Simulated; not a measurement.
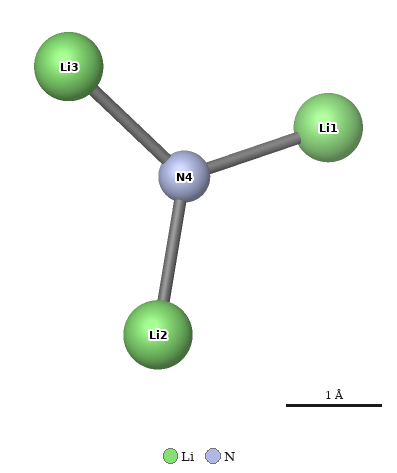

Fig. 1: The structure as given in the input (ball-and-stick view, seen at a tilt; atoms are numbered from 1 in the order of the input). Sticks mark near contacts. Bond lengths as drawn: Li–N 1.72 Å.

# Single-point calculation, with input and output: Li$_{3}$N

Li$_{3}$N, computed with UKS r2SCAN-D4/def2-TZVP.

The geometry comes from this level: PBE0-D4/def2-TZVP.

## Input file
```yaml
crystal:
  periodic: [false, false, false]
  atoms:
    - {symbol: Li, position_ang: [-0.574267, -0.342819, 1.583129]}
    - {symbol: Li, position_ang: [-1.114703, 0.222279, -1.289029]}
    - {symbol: Li, position_ang: [1.688337, 0.135981, -0.290972]}
    - {symbol: N, position_ang: [0.000644, -0.015441, -0.003138]}
basis:
  gaussian: {orbitals: def2-TZVP, initial_orbitals: start.molden}
magnetization: {spin_polarized: true, initial_magnetization: 0}
hamiltonian: {xc: r2scan, dispersion: d4}
scf: {omitted_lower_state_checks: [starts]}
output: {orbitals: {seedname: orbitals}}
```

Run on 4 threads of Arm Neoverse V1, 95 GiB of memory available, shared host.

Run as:
```bash
dft run in.yaml --threads 4 --pin off --events-out ev --progress --plain --max-ram 3916MiB
```

## The program's output
```
Functional definition: r2SCAN
  name "r2SCAN"
  cite "Furness, Kaplan, Ning, Perdew & Sun, J. Phys. Chem. Lett. 11, 8208 (2020) doi:10.1021/acs.jpclett.0c02405"
  cite "Furness, Kaplan, Ning, Perdew & Sun, J. Phys. Chem. Lett. 11, 9248 (2020) doi:10.1021/acs.jpclett.0c03077"
  parent r2scan
  parameter k0 = 0.174
  parameter k1 = 0.065
  parameter a1 = 4.9479
  exchange = r2scan_x(k0 = k0, k1 = k1, a1 = a1)
  correlation = r2scan_c
these checks for a lower state are left out or cut short: starts
542 factors; their error is unknown
mean field evaluation 1: about -2102.2879 eV, gradient 2.7e0 eV
mean field evaluation 2: about -2102.3119 eV, gradient 4.1e-2 eV
mean field evaluation 4: about -2102.3123 eV, gradient 1.6e-4 eV
mean field -2102.31230995 eV, -77.2585523923 hartree, gradient 1.3e-5 eV, S^2 0.000000; 0 other end points of the search recorded, 0 dependent functions left out
reference -2102.31235189 eV, -77.2585539334 hartree; 8, 8 occupied and 65, 65 virtual orbitals, 542 factors
Total energy: -2102.32214933 eV, -77.2589139828 hartree
Checks for a lower state left out: starts
```

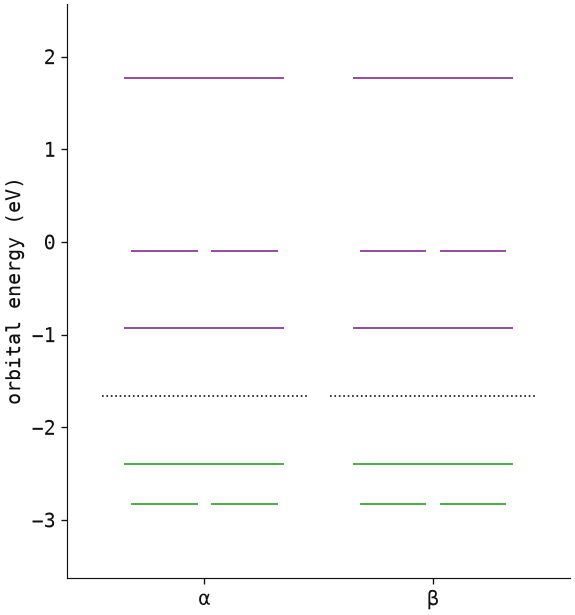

Fig. 2: Orbital energies near the frontier for α and β spins; the dotted line parts filled from empty levels, and levels within 0.02 eV of each other stand side by side. α: highest filled −2.39 eV, lowest empty −0.93 eV, 1.46 eV apart; β: highest filled −2.39 eV, lowest empty −0.93 eV, 1.46 eV apart.

## Key numbers

- outcome: converged
- total energy: −2102.3221 eV
- mean-field energy: −2102.3124 eV
- dispersion energy: −0.0098 eV
- SCF solution under orbital rotations: stable
- HOMO: −2.39 eV
- LUMO: −0.93 eV
- wall time: 1.4 s (CPU time 4.2 s)
- peak memory: 0.24 GiB
